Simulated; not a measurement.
## Electronic structure of Sn₂BO₂ (slab) in real space

The calculation's input:

```
crystal:
  lattice:
    - [3.8201629585, 0.0, 0.0]
    - [0.0, 3.8201629585, 0.0]
    - [0.0, 0.0, 17.8630415474]
  atoms:
    - { symbol: Sn, position: [0.75, 0.25, 0.2239260313] }
    - { symbol: O, position: [0.25, 0.25, 0.2900693457] }
    - { symbol: O, position: [0.75, 0.75, 0.2900693457] }
    - { symbol: Sn, position: [0.25, 0.75, 0.3562126601] }
    - { symbol: B, position: [0.375, 1.125, 0.4602437077], spin: 1.0 }
basis:
  ecutwfc: 420
kpoints:
  mp_grid: { grid: [7, 7, 1] }
hamiltonian:
  xc: pbe
  pseudopotentials: { kind: paw, paw: { folder: soft_1 } }
  dispersion: d3bj
scf:
  occupations: { method: gaussian, width: 0.05 }
output:
  forces: true
  eigenvalues: true
  populations: true
  write_density: true
  write_potential: true
  elf: true
  volumetric_format: npy
magnetization:
  spin_polarized: true
relax:
  adjacent_minimum: "off"
  f_tol: 0.025
  max_steps: 16
  constraints: [{ sites: [0, 1, 2, 3] }, { sites: [4], fix: xy }]
efield:
  axis: 3
  dipole_correction: true
  ramp_width: 0.04
```

Run with:

```sh
dft run input.yaml --threads 1 --pin off --max-ram 3072MiB --backend cpu --events-out ev --progress --plain --runs-dir out
```

A point of a scan over the structure, not its minimum; not relaxed (largest force 0.5 eV/Å); PAW files of the earlier set (soft_1); spin-polarised.

Level of theory: DFT PBE+D3(BJ), scalar-relativistic, plane waves, PAW.

Core electrons are frozen (PAW), and the valence fields are smoothed inside the atomic spheres.

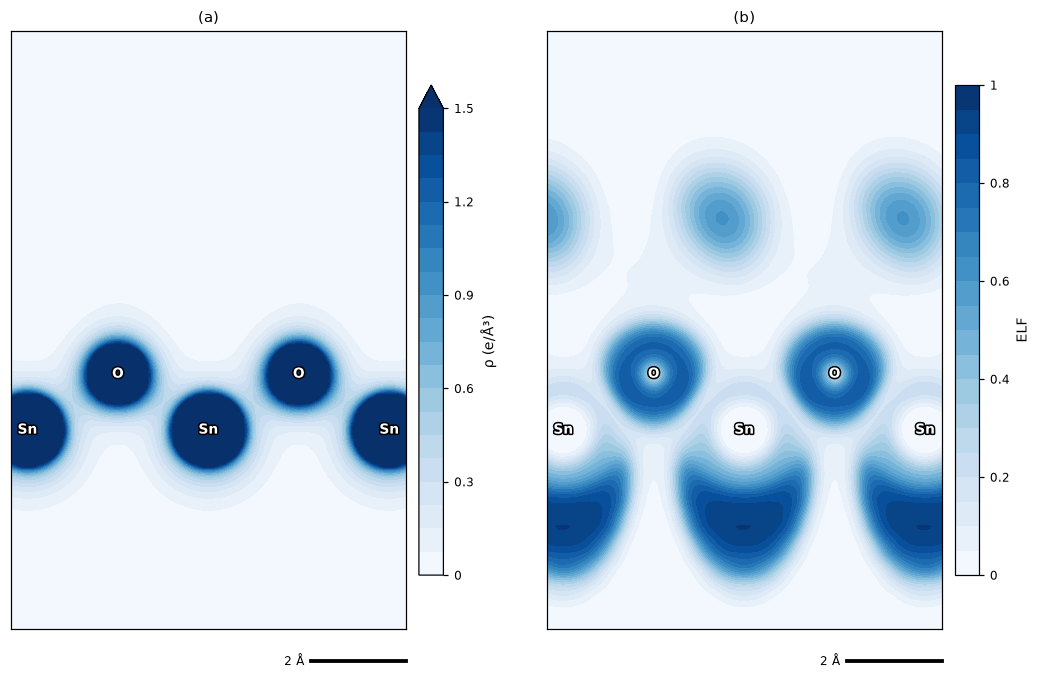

Figure 1. (a) valence electron density; (b) ELF on the (100) plane of the calculation cell, a cut from vacuum to vacuum.

Q: What do the fields say about this system?

A:
- The plane passes through Sn and O nuclei.
- Sn–O (2.25 Å): ρ at the midpoint is about 0.44 e/Å³; the ELF peaks at about 0.85 in the valence shell of O, 0.6 Å from its nucleus, and is about 0.20 at the midpoint (no localised pair shows between them).
- The density dies away to nearly zero in the vacuum.

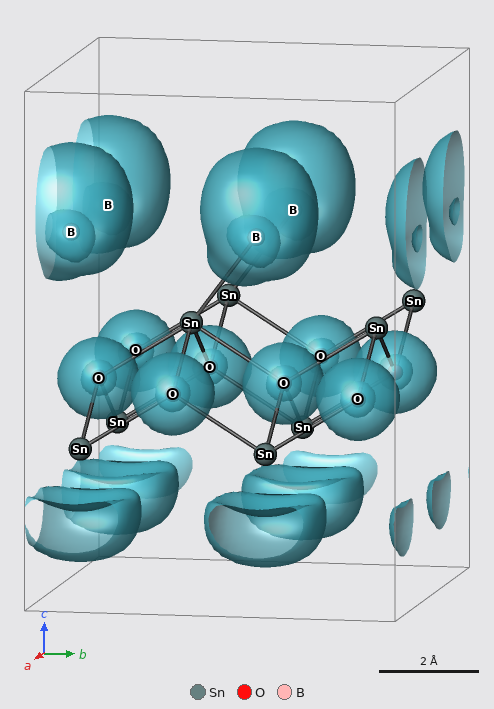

Figure 2. Isosurface of the electron localisation function at 0.7 (cyan), seen slightly off an axis. Core shells and regions of very low density are left out. Sticks mark near contacts.

Q: Describe the localisation domains.

A: The ELF exceeds this value in one lobe on Sn, pointing away from the bonds (lone pairs), one region wrapped around B (its valence shell) and two regions wrapped around O (the valence shell of each), counted in one cell of 5 atoms. Counts are for one cell; the picture repeats the cell along the surface. Along the contacts the grid gives the following. Sn–B (2.39 Å): the ELF peaks at about 0.90 in the valence shell of B, 0.7 Å from its nucleus, and is about 0.60 at the midpoint.

Q: Metal or insulator at this level of theory?

A: It is metallic or semimetallic at this level of theory: no gap opens.

Run time: the PBE+D3(BJ) relaxation behind this (5 atoms in its input) took 2.1 min on one thread of Arm Neoverse V2, with a peak memory of 0.6 GiB. The host was shared, so the time is rough. The program was a development build.
